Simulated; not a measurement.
## Field-gradient calculation of KCSN (part 1 of 2)

The run: field-gradient calculation of KCSN (16 atoms in the cell). Method and program: DFT, PBE, plane waves, PAW, no spin polarisation.

The structure derives from a Materials Project entry. Figures and captions count atoms from 1; the log counts them from 0 in places.

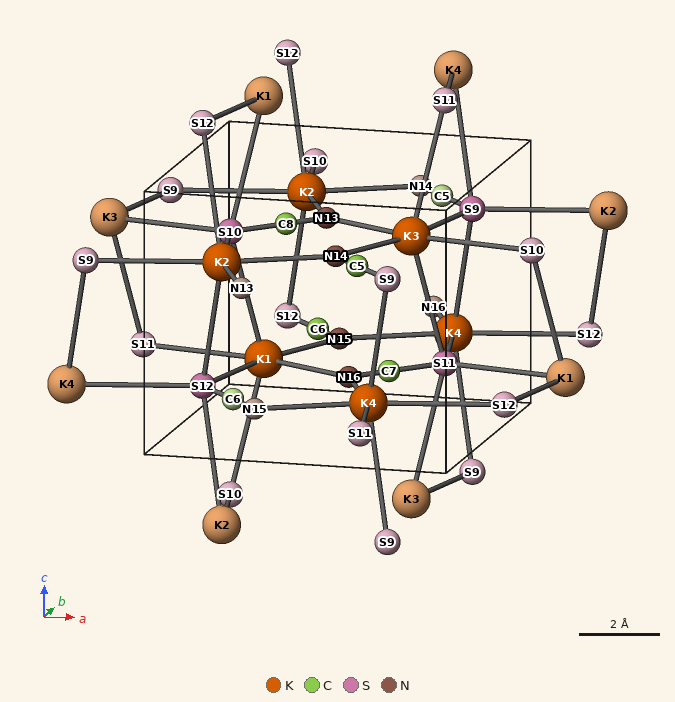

**Figure 1.** The input geometry (ball-and-stick view of the cell of the calculation, seen slightly off an axis; neighbours outside the cell are drawn fainter; atoms are numbered from 1 in the order of the input).

## Input
```yaml
crystal:
  lattice:
    - [7.832215, 0.0, 0.0]
    - [0.0, 8.010559, 0.0]
    - [0.0, 0.0, 6.753785]
  atoms:
    - { symbol: K, position: [0.256088, 0.497317, 0.25] }
    - { symbol: K, position: [0.256088, 0.002683, 0.75] }
    - { symbol: K, position: [0.743912, 0.502683, 0.75] }
    - { symbol: K, position: [0.743912, 0.997317, 0.25] }
    - { symbol: C, position: [0.688045, 0.062526, 0.75] }
    - { symbol: C, position: [0.311955, 0.937474, 0.25] }
    - { symbol: C, position: [0.688045, 0.437474, 0.25] }
    - { symbol: C, position: [0.311955, 0.562526, 0.75] }
    - { symbol: S, position: [0.830983, 0.912026, 0.75] }
    - { symbol: S, position: [0.169017, 0.412026, 0.75] }
    - { symbol: S, position: [0.830983, 0.587974, 0.25] }
    - { symbol: S, position: [0.169017, 0.087974, 0.25] }
    - { symbol: "N", position: [0.414439, 0.673661, 0.75] }
    - { symbol: "N", position: [0.585561, 0.173661, 0.75] }
    - { symbol: "N", position: [0.414439, 0.826339, 0.25] }
    - { symbol: "N", position: [0.585561, 0.326339, 0.25] }
kpoints:
  mp_grid: { grid: [4, 4, 4] }
scf:
  occupations: { method: fermi_dirac, width: 0.02 }
hamiltonian:
  xc: pbe
  pseudopotentials: { kind: paw, frozen_core: stored }
output:
  forces: true
  stress: true
  populations: true
  efg: { quadrupole_moments_barn: { K: 0.0603, S: -0.0694, "N": 0.02044 } }
  write_density: true
  write_potential: true
  elf: true
  volumetric_format: npy
basis:
  ecutrho_ratio: 12
```

Run on 1 thread of Intel Xeon (Sapphire Rapids), 64 GiB of memory available, shared host.

Command:
```bash
dft run input.yaml --threads 1 --pin off --max-ram 3072MiB --backend cpu --events-out ev --progress --plain --runs-dir out
```

## What the program printed
```
Engine: dft, x86_64-unknown-linux-gnu
Pseudopotentials: kind: paw
Pseudopotential: K, paw, valence charge 9, recommended cutoff 420 eV (normal), K.paw
Pseudopotential: C, paw, valence charge 4, recommended cutoff 420 eV (normal), C.paw
Pseudopotential: S, paw, valence charge 6, recommended cutoff 420 eV (normal), S.paw
Pseudopotential: N, paw, valence charge 5, recommended cutoff 420 eV (normal), N.paw
Functional definition: PBE
  parameter kappa = 0.804
  parameter beta = 0.06672455060314922
  exchange = pbe_x(kappa = kappa, mu = beta*pi^2/3)
  correlation = pbe_c(beta = beta)
Crystal: 16 atoms, lattice volume = 423.735 Å³
Basis set: ecut = 420 eV, 8283 PW (Γ), exchange–correlation on 192×192×160 points (8 copies of the dense FFT grid, shifted against one another)
Bands: 64, of which v1, the nominal top of the filled ones, is band 48 counted from 1 (47 counted from 0)
Symmetry: 8 space group operations
Space group: Pbcm (ITA 57), of the structure as read, at distance tolerance 7.5e-5 Å
k-points: 27 of 64
Non-local potential: K, projectors of the file, l = 0: 3, l = 1: 2, l = 2: 2
Non-local potential: C, projectors of the file, l = 0: 2, l = 1: 2, l = 2: 1
Non-local potential: S, projectors of the file, l = 0: 2, l = 1: 2, l = 2: 2
Non-local potential: N, projectors of the file, l = 0: 2, l = 1: 2, l = 2: 1
PAW form: soft (Blöchl's): semilocal exchange-correlation on the pseudo side does not see the compensation charge
PAW one-centre angular grid: K, 110 points (default); XC on 64 Gauss nodes
PAW one-centre angular grid: C, 110 points (default); XC on 64 Gauss nodes
PAW one-centre angular grid: S, 110 points (default); XC on 64 Gauss nodes
PAW one-centre angular grid: N, 110 points (default); XC on 64 Gauss nodes
Initial density: superposition of atomic densities (neutral atoms: chi_scale 0, normalization atom), corrected by the library's trained network
Initial wavefunctions: pseudopotential atomic-orbital guess
Functional: x = pbe(κ = 0.804, μ = 0.2195149727645171), c = pbe(β = 0.06672455060314922)
SCF iter   1: F=—  HF=-12305.302065 eV  |F-HF|=—  |Δ(HF+E_count)|=         —  Δρ=1.43e-3  dr2=1.04e-2  ethr=1.77e-3  ⟨swp⟩=7.5  Hψ=8332  notcnv=0  defer=13
preconditioner: auto → Resta (q_TF=auto, 2.130 Å⁻¹)  ε∞=2.7  [insulator: Δε(μ)=3.844 eV  Ē_g=13.016 eV  σ=0.020 eV  W_gap=1.00  n_scr=72 (ndim 8)  ℏωp=16.9 eV  f_vac=0.159  D(μ)=0.00/eV (n_scr^D=0)  ε∞_Penn≈2.7]
SCF iter   2: F=—  HF=-12305.304790 eV  |F-HF|=—  |Δ(HF+E_count)|=   2.73e-3  Δρ=9.08e-4  dr2=3.53e-3  ethr=1.08e-5  ⟨swp⟩=2.1  Hψ=2859  notcnv=0  defer=225
SCF iter   3: F=—  HF=-12305.307906 eV  |F-HF|=—  |Δ(HF+E_count)|=   3.12e-3  Δρ=4.83e-4  dr2=1.64e-3  ethr=3.67e-6  ⟨swp⟩=2.0  Hψ=2886  notcnv=0  defer=225
SCF iter   4: F=—  HF=-12305.309059 eV  |F-HF|=—  |Δ(HF+E_count)|=   1.15e-3  Δρ=1.23e-4  dr2=9.79e-5  ethr=1.71e-6  ⟨swp⟩=2.0  Hψ=2231  notcnv=0  defer=225
SCF iter   5: F=—  HF=-12305.309387 eV  |F-HF|=—  |Δ(HF+E_count)|=   3.28e-4  Δρ=5.55e-5  dr2=2.14e-5  ethr=1.02e-7  ⟨swp⟩=2.0  Hψ=2165  notcnv=0  defer=225
SCF iter   6: F=—  HF=-12305.309400 eV  |F-HF|=—  |Δ(HF+E_count)|=   1.27e-5  Δρ=2.04e-5  dr2=2.00e-6  ethr=2.23e-8  ⟨swp⟩=2.0  Hψ=2151  notcnv=0  defer=225
SCF iter   7: F=—  HF=-12305.309404 eV  |F-HF|=—  |Δ(HF+E_count)|=   4.26e-6  Δρ=6.86e-6  dr2=2.41e-7  ethr=2.08e-9  ⟨swp⟩=2.0  Hψ=2583  notcnv=0  defer=225
SCF iter   8: F=-12305.309404 eV  HF=-12305.309404 eV  |F-HF|=1.81e-8  |Δ(HF+E_count)|=   1.57e-7  Δρ=1.42e-6  dr2=8.19e-9  ethr=1.04e-10  ⟨swp⟩=16.6  Hψ=13100  notcnv=0
SCF 1 converged in 8 iterations: F = -12305.309404 eV  dr2 = 8.19e-9
  greatest PAW one-centre occupation: 0.987 electrons in one spin orbital (limit 2), on the K atom at site 3 (counted from 0), in its partial waves of l = 0
```

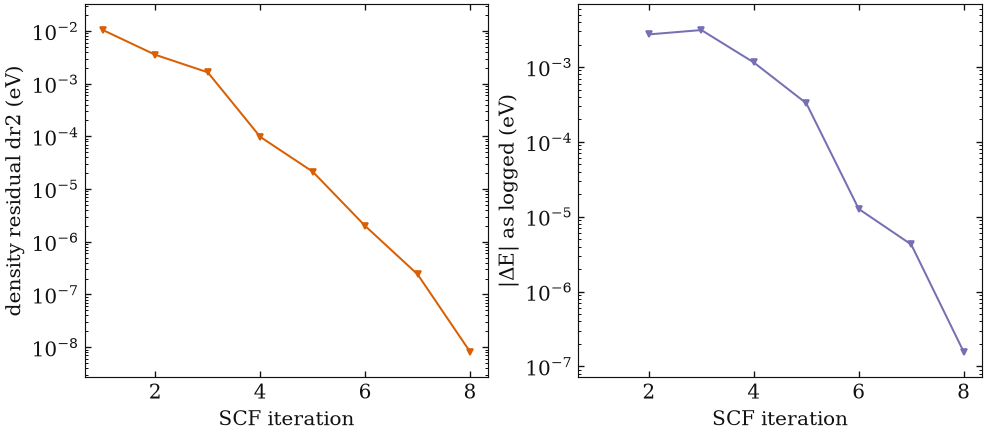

**Figure 2.** Convergence of the self-consistent field: density residual dr2 and size of the energy change against the SCF iteration. The residual falls at every step.

```
SCF converged after 8 iterations
Free energy (F): -12305.309404 eV
Harris-Foulkes:  -12305.309404 eV  (|F-HF|=1.81e-8)
Internal energy: -12305.309404 eV  (E = F + TS)
E sigma→0 (E₀):  -12305.309404 eV
Fermi energy:    2.762346 eV
--- Per-component energies (eV) ---
  E_band       = -819.379310
  E_kinetic    = 2301.795530
  E_local      = -5671.305930  (includes V_loc(G=0)·N_el)
  E_nonlocal   = 463.686884
  E_hartree    = 1930.250036
  E_xc         = -1350.923660
  E_vxc        = -1536.841537  (∫ρ·V_xc dr)
  E_paw        = -6433.689140  (= ΣΔE_a)
  E_vpaw       = -237.214355  (= ΣTr[D̂ρ^β])
  E_aug_tail   = 0.000000  (compensation charges beyond the density's cutoff)
  E_ewald      = -3545.123123
  E_smearing   = -0.000000  (= −TS)
  E_closure    = -0.000000  (closes the sum)
  Σ components = -12305.309404   (vs F -12305.309404, Δ=0.00e0)
--- Forces (eV/Å), atoms counted from 1 ---
  atom   1  K      0.19061362    -0.06761473     0.00000000
  atom   2  K      0.19061362     0.06761473    -0.00000000
  atom   3  K     -0.19061362     0.06761473    -0.00000000
  atom   4  K     -0.19061362    -0.06761473     0.00000000
  atom   5  C     -0.64099297     0.84496877     0.00000000
  atom   6  C      0.64099297    -0.84496877    -0.00000000
  atom   7  C     -0.64099297    -0.84496877    -0.00000000
  atom   8  C      0.64099297     0.84496877     0.00000000
  atom   9  S      0.15634619     0.04476121     0.00000000
  atom  10  S     -0.15634619     0.04476121     0.00000000
  atom  11  S      0.15634619    -0.04476121    -0.00000000
  atom  12  S     -0.15634619    -0.04476121    -0.00000000
  atom  13  N     -0.79667688    -0.88583027     0.00000000
  atom  14  N      0.79667688    -0.88583027    -0.00000000
  atom  15  N     -0.79667688     0.88583027     0.00000000
  atom  16  N      0.79667688     0.88583027    -0.00000000
  max |Σ_I F_I| component: 1.11e-16 eV/Å
--- Stress (GPa, compression-positive) ---
       -1.024606       0.000000      -0.000000
        0.000000      -1.470827       0.000000
       -0.000000       0.000000      -0.146581
  P = ⅓ Tr σ = -0.8807 GPa (-8.807 kbar)
--- PAW observables at the nuclei: V_zz in 10²¹ V/m², potentials from the cell's mean, atoms counted from 1 ---
  atom   1  K  V_zz =    +1.063006   η = 0.4041   by run symmetry: allowed   C_q = +1.5499 MHz
            electrostatic potential = -2060.607248 V   contact ρ = none
  atom   2  K  V_zz =    +1.063006   η = 0.4041   by run symmetry: allowed   C_q = +1.5499 MHz
            electrostatic potential = -2060.607248 V   contact ρ = none
  atom   3  K  V_zz =    +1.063006   η = 0.4041   by run symmetry: allowed   C_q = +1.5499 MHz
            electrostatic potential = -2060.607248 V   contact ρ = none
  atom   4  K  V_zz =    +1.063006   η = 0.4041   by run symmetry: allowed   C_q = +1.5499 MHz
            electrostatic potential = -2060.607248 V   contact ρ = none
  atom   5  C  V_zz =    -2.636897   η = 0.1940   by run symmetry: allowed
            electrostatic potential = -407.782240 V   contact ρ = none
  atom   6  C  V_zz =    -2.636897   η = 0.1940   by run symmetry: allowed
            electrostatic potential = -407.782240 V   contact ρ = none
  atom   7  C  V_zz =    -2.636897   η = 0.1940   by run symmetry: allowed
            electrostatic potential = -407.782240 V   contact ρ = none
  atom   8  C  V_zz =    -2.636897   η = 0.1940   by run symmetry: allowed
            electrostatic potential = -407.782240 V   contact ρ = none
  atom   9  S  V_zz =   +21.698869   η = 0.0436   by run symmetry: allowed   C_q = -36.4125 MHz
            electrostatic potential = -1627.278500 V   contact ρ = none
  atom  10  S  V_zz =   +21.698869   η = 0.0436   by run symmetry: allowed   C_q = -36.4125 MHz
            electrostatic potential = -1627.278500 V   contact ρ = none
  atom  11  S  V_zz =   +21.698869   η = 0.0436   by run symmetry: allowed   C_q = -36.4125 MHz
            electrostatic potential = -1627.278500 V   contact ρ = none
  atom  12  S  V_zz =   +21.698869   η = 0.0436   by run symmetry: allowed   C_q = -36.4125 MHz
            electrostatic potential = -1627.278500 V   contact ρ = none
  atom  13  N  V_zz =    -4.680127   η = 0.0419   by run symmetry: allowed   C_q = -2.3131 MHz
            electrostatic potential = -508.362592 V   contact ρ = none
  atom  14  N  V_zz =    -4.680127   η = 0.0419   by run symmetry: allowed   C_q = -2.3131 MHz
            electrostatic potential = -508.362592 V   contact ρ = none
  atom  15  N  V_zz =    -4.680127   η = 0.0419   by run symmetry: allowed   C_q = -2.3131 MHz
            electrostatic potential = -508.362592 V   contact ρ = none
  atom  16  N  V_zz =    -4.680127   η = 0.0419   by run symmetry: allowed   C_q = -2.3131 MHz
            electrostatic potential = -508.362592 V   contact ρ = none
--- Band table (eV; the first three rows and the last of 27) ---
  k-point 0: bands = ["-27.9948", "-27.9937", "-27.9935", "-27.9933", "-15.8454", "-15.8181", "-15.7931", "-15.7895", "-12.3382", "-12.3279", "-12.2995", "-12.2589", "-11.5268", "-11.5141", "-11.5125", "-11.5028", "-11.4924", "-11.4780", "-11.4760", "-11.4697", "-11.4256", "-11.4202", "-11.4141", "-11.3989", "-5.0034", "-4.9424", "-4.8042", "-4.7891", "-2.9218", "-2.8518", "-2.8112", "-2.7181", "-2.7098", "-2.6307", "-2.5538", "-2.4475", "-2.3756", "-2.3282", "-2.1993", "-2.1709", "-0.0033", "0.1289", "0.1362", "0.1382", "0.2701", "0.5554", "0.5799", "0.8311", "4.6717", "5.5418", "5.6005", "5.6210", "5.8070", "5.8792", "6.0052", "6.0947", "6.2329", "6.3711", "6.3861", "6.5308", "6.7415", "7.1432", "7.1956", "7.2762"]
  k-point 1: bands = ["-27.9945", "-27.9936", "-27.9935", "-27.9935", "-15.8387", "-15.8148", "-15.8018", "-15.7946", "-12.3439", "-12.3411", "-12.3216", "-12.2902", "-11.5003", "-11.4963", "-11.4943", "-11.4918", "-11.4875", "-11.4781", "-11.4770", "-11.4717", "-11.4159", "-11.4103", "-11.4052", "-11.3932", "-4.9775", "-4.9235", "-4.8268", "-4.8258", "-2.8977", "-2.8295", "-2.8252", "-2.8097", "-2.6637", "-2.6448", "-2.5852", "-2.5817", "-2.3165", "-2.3132", "-2.2235", "-2.1922", "-0.0041", "0.0842", "0.1051", "0.3050", "0.3530", "0.5126", "0.5862", "0.6949", "4.9344", "5.5503", "5.5803", "5.6171", "5.8136", "5.8495", "5.9959", "6.0756", "6.2820", "6.3442", "6.4387", "6.5051", "7.0651", "7.3682", "7.3833", "7.4373"]
  k-point 2: bands = ["-27.9940", "-27.9940", "-27.9936", "-27.9936", "-15.8212", "-15.8212", "-15.8056", "-15.8056", "-12.3480", "-12.3480", "-12.3342", "-12.3342", "-11.4854", "-11.4854", "-11.4812", "-11.4812", "-11.4784", "-11.4784", "-11.4756", "-11.4756", "-11.3948", "-11.3948", "-11.3930", "-11.3930", "-4.9080", "-4.9080", "-4.8760", "-4.8760", "-2.8543", "-2.8543", "-2.8050", "-2.8050", "-2.7259", "-2.7259", "-2.6145", "-2.6145", "-2.2771", "-2.2771", "-2.2470", "-2.2470", "0.0038", "0.0038", "0.3452", "0.3452", "0.4480", "0.4480", "0.5244", "0.5244", "5.3808", "5.3808", "5.5726", "5.5726", "5.8215", "5.8215", "6.0655", "6.0655", "6.2551", "6.2551", "6.5621", "6.5621", "7.4536", "7.4536", "7.7510", "7.7510"]
  k-point 26: bands = ["-27.9938", "-27.9938", "-27.9938", "-27.9938", "-15.8159", "-15.8159", "-15.8159", "-15.8159", "-12.3073", "-12.3073", "-12.3073", "-12.3073", "-11.4787", "-11.4787", "-11.4787", "-11.4787", "-11.4700", "-11.4700", "-11.4700", "-11.4700", "-11.4426", "-11.4426", "-11.4426", "-11.4426", "-4.8508", "-4.8508", "-4.8508", "-4.8508", "-2.9751", "-2.9751", "-2.9751", "-2.9751", "-2.6165", "-2.6165", "-2.6165", "-2.6165", "-2.2749", "-2.2749", "-2.2749", "-2.2749", "0.2439", "0.2439", "0.2439", "0.2439", "0.5658", "0.5658", "0.5658", "0.5658", "5.5593", "5.5593", "5.5593", "5.5593", "5.7218", "5.7218", "5.7218", "5.7218", "6.3173", "6.3173", "6.3173", "6.3173", "7.6690", "7.6690", "7.6690", "7.6690"]
--- Löwdin populations: 16 sites ---
  site symbol       q [e]
     0      K      8.1948
     1      K      8.1948
     2      K      8.1948
     3      K      8.1948
     4      C      4.0362
     5      C      4.0362
     6      C      4.0362
     7      C      4.0362
     8      S      6.2256
     9      S      6.2256
    10      S      6.2256
    11      S      6.2256
    12      N      5.3729
    13      N      5.3729
    14      N      5.3729
    15      N      5.3729
  spilling = 0.007106 (of n_electrons = 96.000000)
```

## File populations.tsv
```
# site	symbol	l	j	q
# orbitals = lowdin
# n_electrons = 96.000000
# spilling = 0.007106
0	K	0_3S	-	1.997586
0	K	0_4S	-	0.204966
0	K	1_3P	-	5.992209
1	K	0_3S	-	1.997586
1	K	0_4S	-	0.204966
1	K	1_3P	-	5.992209
2	K	0_3S	-	1.997586
2	K	0_4S	-	0.204966
2	K	1_3P	-	5.992209
3	K	0_3S	-	1.997586
3	K	0_4S	-	0.204966
3	K	1_3P	-	5.992209
4	C	0_2S	-	0.999540
4	C	1_2P	-	3.036697
5	C	0_2S	-	0.999540
5	C	1_2P	-	3.036697
6	C	0_2S	-	0.999540
6	C	1_2P	-	3.036697
7	C	0_2S	-	0.999540
7	C	1_2P	-	3.036697
8	S	0_3S	-	1.695831
8	S	1_3P	-	4.529745
9	S	0_3S	-	1.695831
9	S	1_3P	-	4.529745
10	S	0_3S	-	1.695831
10	S	1_3P	-	4.529745
11	S	0_3S	-	1.695831
11	S	1_3P	-	4.529745
12	N	0_2S	-	1.513240
12	N	1_2P	-	3.859645
13	N	0_2S	-	1.513240
13	N	1_2P	-	3.859645
14	N	0_2S	-	1.513240
14	N	1_2P	-	3.859645
15	N	0_2S	-	1.513240
15	N	1_2P	-	3.859645
```

The run behind this (16 atoms in its input) took 56 s (wall time) on one thread of Intel Xeon Platinum 8488C (Sapphire Rapids). The machine was shared, so the time is rough. The program was a development build.
